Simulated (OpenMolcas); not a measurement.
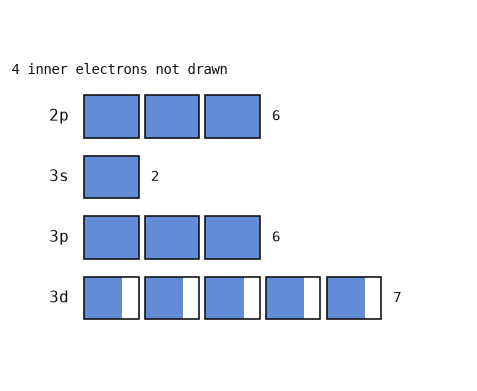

The outer shells of the leading configuration of the lowest level: a box for each of the 2l + 1 orbitals, shaded by the share of the shell that is filled, with the electron count at the right.

**Multiconfigurational calculation for Co²⁺ (part 1 of 2)**

- system: Co²⁺, among 6 point charges of −1.5 e at 1.64 Å, tetragonal octahedron (D4h), axial distortion 1.04, whose field is part of the energies.
- method: state-averaged CASSCF, active space 7 electrons in the shell 3d, basis ANO-RCC-VDZP, DKH2 scalar Hamiltonian, spin-orbit coupling by RASSI with atomic mean-field integrals (OpenMolcas)

**Input**
```
&GATEWAY
Coord
1

Co 0.0 0.0 0.0
Basis=ANO-RCC-VDZP
Group=XYZ
NoMove
AngMom=0.0 0.0 0.0
AMFI
XField
3 Angstrom 0
1.640000 0.000000 0.000000 -1.500000
0.000000 1.640000 0.000000 -1.500000
0.000000 0.000000 1.705600 -1.500000
&SEWARD
&RASSCF
FileOrb=start.orb
Symmetry=1
Spin=4
nActEl=7 0 0
Inactive=3 6
Ras2=5 0
CIRoot=10 10 1
SDav=10
CIMx=300
Iter=120 100
PrWF=0.3
OrbListing=Nothing
MaxOrb=0
SupSym
1
10 4 5 6 7 8 11 12 13 14 15
0
>>> COPY $Project.JobIph JOB001
&RASSCF
FileOrb=start.orb
Symmetry=1
Spin=2
nActEl=7 0 0
Inactive=3 6
Ras2=5 0
CIRoot=40 40 1
SDav=40
CIMx=300
Iter=120 100
PrWF=0.3
OrbListing=Nothing
MaxOrb=0
SupSym
1
10 4 5 6 7 8 11 12 13 14 15
0
>>> COPY $Project.JobIph JOB002
&RASSI
NrOfJobIphs=2 10 40
1 2 3 4 5 6 7 8 9 10
1 2 3 4 5 6 7 8 9 10 11 12 13 14 15 16 17 18 19 20 21 22 23 24 25 26 27
28 29 30 31 32 33 34 35 36 37 38 39 40
IphNames
JOB001
JOB002
EJob
SpinOrbit
DIPRint=1.0
SOCoupling=1000.0
Subsets=2
Property=9
'ANGMOM' 1 'ANGMOM' 2 'ANGMOM' 3 'MLTPL  1' 1 'MLTPL  1' 2 'MLTPL  1' 3
'AMFI' 1 'AMFI' 2 'AMFI' 3
SOProperty=3
'ANGMOM' 1 'ANGMOM' 2 'ANGMOM' 3
```

The file start.orb holds starting orbitals from an earlier step. A driver script formed the levels outside the program, from RASSI's spin-orbit matrix and the active-space energies, averaged over the components of each term or state.

Hardware: 1 thread of Arm Neoverse V1, 24 GiB of memory available, shared host.

Launched with:
```bash
OMP_NUM_THREADS=1 MOLCAS_MEM=1689 MOLCAS_PROJECT=a pymolcas a.inp > a.log  # once for each step of the input, in one work folder
```

**Output (extracts)**
```
--- SEWARD ---
Basis set label: CO.ANO-RCC...5S4P2D1F.

      Electronic valence basis set:
      ------------------
      Associated Effective Charge  27.000000 au
      Associated Actual Charge     27.000000 au
      Nuclear Model: Point charge

      Shell  nPrim  nBasis  Cartesian Spherical Contaminant
         s      21       5        X
         p      15       4        X
         d      10       2                 X
         f       6       1                 X
                  Relativistic Douglas-Kroll-Hess integrals:
                    - DKH order of Hamiltonian: 2
                    - DKH order of Properties : 0
                  Atomic mean-field integrals
--- RASSCF ---
Wave function specifications:
      -----------------------------

      Number of closed shell electrons          18
      Number of electrons in active shells       7
      Max number of holes in RAS1 space          0
      Max nr of electrons in RAS3 space          0
      Number of inactive orbitals                9
      Number of active orbitals                  5
      Number of secondary orbitals              20
      Spin quantum number                      1.5
      State symmetry                             1
Orbital specifications:
      -----------------------

      Symmetry species                           1   2
                                                ag  au
      Frozen orbitals                            0   0
      Inactive orbitals                          3   6
      Active orbitals                            5   0
      RAS1 orbitals                              0   0
      RAS2 orbitals                              5   0
      RAS3 orbitals                              0   0
      Secondary orbitals                         7  13
      Deleted orbitals                           0   0
      Number of basis functions                 15  19
      Number of CSFs                            10
      Number of root(s) required                10
      Iter CI   SX   CI       RASSCF       Energy    max ROT     max BLB   max BLB  Level Ln srch  Step   QN
          iter iter root      energy       change     param      element    value   shift minimum  type update
 Nr of preliminary CI iterations:   1
      Total energies have been shifted. Add                -1000.00 au
        1   1    6    0  -396.69375524    0.00E+00  -1.03E-01*   8  15 1  2.57E-01*  0.00   0.00    SX    NO
        2   1    6    0  -396.71055475   -1.68E-02*  7.86E-02    6  12 2  2.13E-01*  0.00   0.00    SX    NO
        3   1    6    0  -396.71087448   -3.20E-04* -6.96E-02    5  11 2 -1.97E-01*  0.00   0.00    SX    NO
        4   1    6    0  -396.71607543   -5.20E-03*  6.91E-02    6  12 2  1.89E-01*  0.00   0.00    SX    NO
        5   1    6    0  -396.71539719    6.78E-04* -2.18E-02    5  11 2 -1.85E-01*  0.00   0.50    LS   YES
        6   1    6    0  -396.74151686   -2.61E-02* -2.29E-02    5  11 2 -6.52E-02*  0.00   1.58    SX   YES
        7   1    6    0  -396.74295994   -1.44E-03*  1.91E-02    6  12 2  5.52E-02*  0.00   0.55    SX   YES
        8   1    6    0  -396.74361447   -6.55E-04* -1.65E-02    6  12 2 -4.65E-02*  0.00   0.54    SX   YES
        9   1    6    0  -396.74409480   -4.80E-04*  1.46E-02    6  12 2  4.09E-02*  0.00   0.53    SX   YES
       10   1    6    0  -396.74436199   -2.67E-04* -1.31E-02    6  12 2 -3.66E-02*  0.00   0.53    SX   YES
        ...
      100   1    5    0  -396.74548384    1.21E-08* -2.28E-03    6  12 2 -8.63E-03*  0.00   0.50    SX   YES
      101   1    5    0  -396.74553879   -5.49E-05*  6.56E-04    6  12 2  3.49E-03*  0.00   0.71    QN   YES
      102   1    3    0  -396.74554948   -1.07E-05*  3.79E-07    6  12 2  4.95E-06   0.00   1.00    QN   YES
      103   1    2    0  -396.74554948   -7.73E-12  -5.47E-08    6  12 2  5.26E-07   0.00   1.12    QN   YES
      Convergence after103 iterations
      104   1    2    0  -396.74554948    1.36E-12  -5.47E-08    4  11 1  2.99E-08   0.00   1.12    QN   YES
      Natural orbitals and occupation numbers for root  1
      sym 1:   1.081009   1.918991   1.000000   1.918991   1.081009
      Natural orbitals and occupation numbers for root  2
      sym 1:   1.000000   1.968812   1.968812   1.031188   1.031188
      Natural orbitals and occupation numbers for root  3
      sym 1:   1.968812   1.968812   1.031188   1.031188   1.000000
::    RASSCF root number  1 Total energy:  -1396.79873001
::    RASSCF root number  2 Total energy:  -1396.79560948
::    RASSCF root number  3 Total energy:  -1396.79560948
::    RASSCF root number  4 Total energy:  -1396.76445677
::    RASSCF root number  5 Total energy:  -1396.76226495
::    RASSCF root number  6 Total energy:  -1396.76226495
::    RASSCF root number  7 Total energy:  -1396.72226193
::    RASSCF root number  8 Total energy:  -1396.68822931
::    RASSCF root number  9 Total energy:  -1396.68822931
::    RASSCF root number 10 Total energy:  -1396.67783859
--- RASSCF ---
Wave function specifications:
      -----------------------------

      Number of closed shell electrons          18
      Number of electrons in active shells       7
      Max number of holes in RAS1 space          0
      Max nr of electrons in RAS3 space          0
      Number of inactive orbitals                9
      Number of active orbitals                  5
      Number of secondary orbitals              20
      Spin quantum number                      0.5
      State symmetry                             1
Orbital specifications:
      -----------------------

      Symmetry species                           1   2
                                                ag  au
      Frozen orbitals                            0   0
      Inactive orbitals                          3   6
      Active orbitals                            5   0
      RAS1 orbitals                              0   0
      RAS2 orbitals                              5   0
      RAS3 orbitals                              0   0
      Secondary orbitals                         7  13
      Deleted orbitals                           0   0
      Number of basis functions                 15  19
      Number of CSFs                            40
      Number of root(s) required                40
      Iter CI   SX   CI       RASSCF       Energy    max ROT     max BLB   max BLB  Level Ln srch  Step   QN
          iter iter root      energy       change     param      element    value   shift minimum  type update
 Nr of preliminary CI iterations:   1
      Total energies have been shifted. Add                -1000.00 au
        1   1    4    0  -396.62508804    0.00E+00   7.05E-03    5  12 1 -1.45E-02*  0.00   0.00    SX    NO
        2   1    6    0  -396.62520943   -1.21E-04*  6.09E-03    4  12 2 -1.90E-02*  0.00   0.00    SX    NO
        3   1    6    0  -396.62519864    1.08E-05* -6.45E-03    4  12 2  1.67E-02*  0.00   0.00    SX    NO
        4   1    6    0  -396.62517937    1.93E-05* -6.64E-03    4  12 2 -1.77E-02*  0.00   0.00    SX    NO
        5   1    6    0  -396.62516312    1.62E-05*  4.70E-03    4  12 2  1.82E-02*  0.00   0.49    SX   YES
        6   1    5    0  -396.62541082   -2.48E-04* -1.32E-03    4  12 2 -7.17E-03*  0.00   0.72    QN   YES
        7   1    4    0  -396.62545669   -4.59E-05*  1.51E-05    6  10 2 -6.25E-05   0.00   1.01    QN   YES
        8   1    3    0  -396.62545670   -5.03E-09  -1.92E-07    4  12 2  1.89E-06   0.00   1.00    QN   YES
      Convergence after  8 iterations
        9   1    3    0  -396.62545670   -2.05E-12  -1.92E-07    4  12 2  2.96E-07   0.00   1.00    QN   YES
      Natural orbitals and occupation numbers for root  1
      sym 1:   1.959047   1.935209   1.935209   1.015715   0.154821
      Natural orbitals and occupation numbers for root  2
      sym 1:   0.188280   1.946306   1.899974   1.946306   1.019135
      Natural orbitals and occupation numbers for root  3
      sym 1:   1.073990   1.925992   1.925992   1.056575   1.017450
::    RASSCF root number  1 Total energy:  -1396.73120155
::    RASSCF root number  2 Total energy:  -1396.72429564
::    RASSCF root number  3 Total energy:  -1396.70706543
::    RASSCF root number  4 Total energy:  -1396.70355003
::    RASSCF root number  5 Total energy:  -1396.70355003
::    RASSCF root number  6 Total energy:  -1396.70142334
::    RASSCF root number  7 Total energy:  -1396.70142334
::    RASSCF root number  8 Total energy:  -1396.69839172
::    RASSCF root number  9 Total energy:  -1396.68177661
::    RASSCF root number 10 Total energy:  -1396.67663818
::    RASSCF root number 11 Total energy:  -1396.67570250
::    RASSCF root number 12 Total energy:  -1396.67570250
::    RASSCF root number 13 Total energy:  -1396.66117479
::    RASSCF root number 14 Total energy:  -1396.66117479
::    RASSCF root number 15 Total energy:  -1396.66014088
::    RASSCF root number 16 Total energy:  -1396.66010087
::    RASSCF root number 17 Total energy:  -1396.65800350
::    RASSCF root number 18 Total energy:  -1396.65800350
::    RASSCF root number 19 Total energy:  -1396.65172925
::    RASSCF root number 20 Total energy:  -1396.64940919
::    RASSCF root number 21 Total energy:  -1396.63579240
::    RASSCF root number 22 Total energy:  -1396.63579240
::    RASSCF root number 23 Total energy:  -1396.63233052
::    RASSCF root number 24 Total energy:  -1396.63044711
::    RASSCF root number 25 Total energy:  -1396.63044711
::    RASSCF root number 26 Total energy:  -1396.63004755
::    RASSCF root number 27 Total energy:  -1396.62968003
::    RASSCF root number 28 Total energy:  -1396.62743095
::    RASSCF root number 29 Total energy:  -1396.57974628
::    RASSCF root number 30 Total energy:  -1396.57764777
```

(Continued in part 2.) Outcome of the run: converged.

Cost: the OpenMolcas run behind this needed 17 s of wall time on one thread of Arm Neoverse V1. The machine was shared, so the time is rough.
